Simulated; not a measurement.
# MgO: thermal expansion from first principles

Periclase (MgO), cubic, space group Fm3̄m (No. 225), a = 4.204 Å. Computed with r²SCAN phonons from the program in the quasi-harmonic approximation.

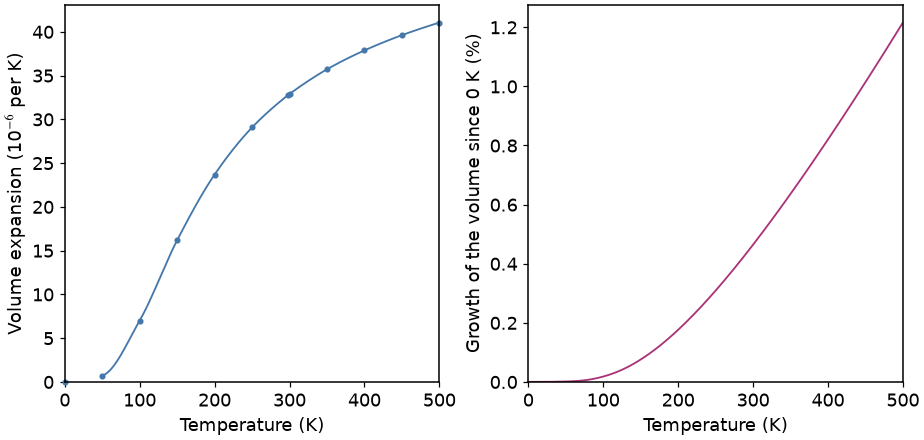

At 300 K the volume grows by 32.9 × 10⁻⁶ per kelvin, which is 11.0 × 10⁻⁶ for a length. From 0 to 500 K the volume grows by 1.22 % in all. These are quasi-harmonic values: phonons at several volumes, no other anharmonic effects.

Cost of the run (DFPT phonons and thermal expansion, r2SCAN, MgO, 2 atoms, k-mesh 12×12×12, cutoff 580 eV, q-mesh 4×4×4): 15 min of wall time on 8 threads of Intel Xeon 6975P-C (Granite Rapids), shared host.
